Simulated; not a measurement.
TbGa$_{2}$

```yaml
crystal:
  lattice:
    - [4.29155, 0.00000, 0.00000]
    - [-2.14578, 3.71659, 0.00000]
    - [0.00000, 0.00000, 4.17531]
  atoms:
    - { symbol: Tb, position: [0.00000, 0.00000, 0.00000] }
    - { symbol: Ga, position: [0.66667, 0.33333, 0.50000] }
    - { symbol: Ga, position: [0.33333, 0.66667, 0.50000] }
```

Space group P6/mmm; the SCF solution may not be the lowest one; no Hubbard U on the f states and no spin–orbit coupling; the program warned that a lower state may break the symmetry and an open shell was started evenly filled; spin-polarised.

All numbers below come from Kohn-Sham DFT of a periodic cell, PBE, built-in PAW.

Core electrons are frozen (PAW), and the valence fields are smoothed inside the atomic spheres.

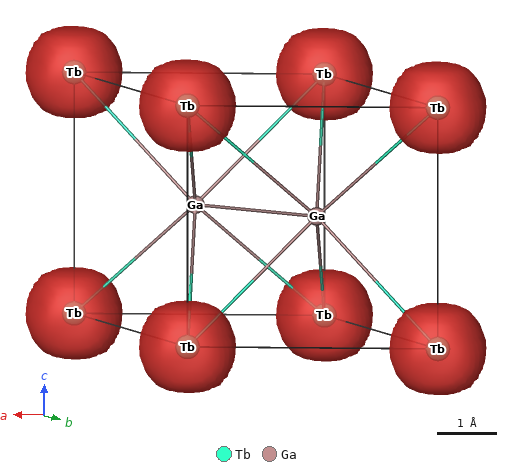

Figure 1. Isosurface of the spin density (up minus down) at +0.3 e/Å³ (red), seen at an oblique angle. Sticks mark near contacts.

Question: Which atoms carry the moments, and with what signs?

Answer: The spin density sits on Tb: +5.9 μB in one cell of 3 atoms: parallel moments, as they must be, since the calculation's own cell holds one magnetic site. The cell of the calculation (3 atoms) carries 6.0 μB of net spin moment.

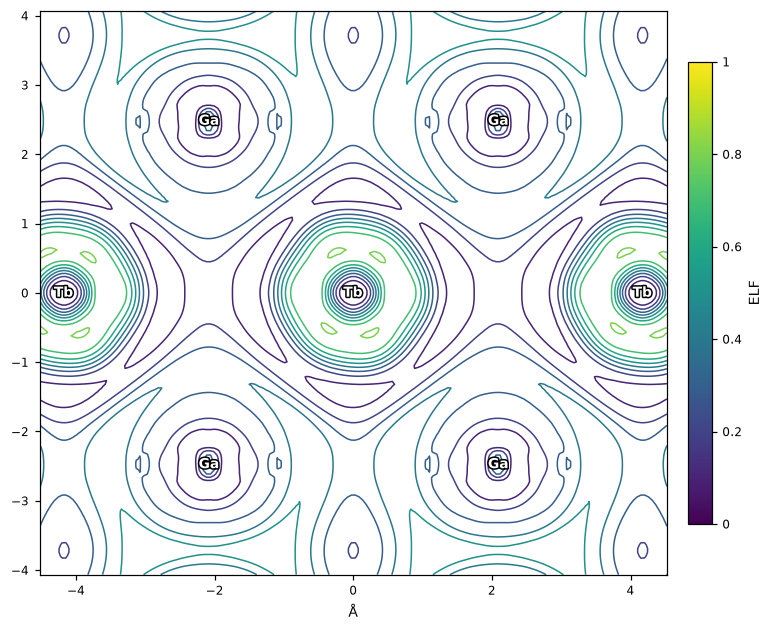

Figure 2. Electron localisation function on the (110) plane of the conventional cell.

Question: What do the fields say about this system?

Answer:
- The section cuts through Tb and Ga sites.
- Tb–Ga (3.24 Å): the ELF is about 0.20 at the midpoint (no localised pair shows between them).
- The features right at Tb lie inside the PAW spheres, where the map follows smoothed inner orbitals and isn't to be read closely.

The PBE single point behind this (3 atoms in its input) needed 26 s of wall time on 2 threads of AMD EPYC 7B13 (Zen 3), with a peak memory of 0.53 GiB. Command: `dft run input.yaml --threads 2 --pin off --max-ram 5120MiB --backend cpu --events-out ev --progress --plain --runs-dir out`. The host was shared, so the time is rough. The program was a development build.
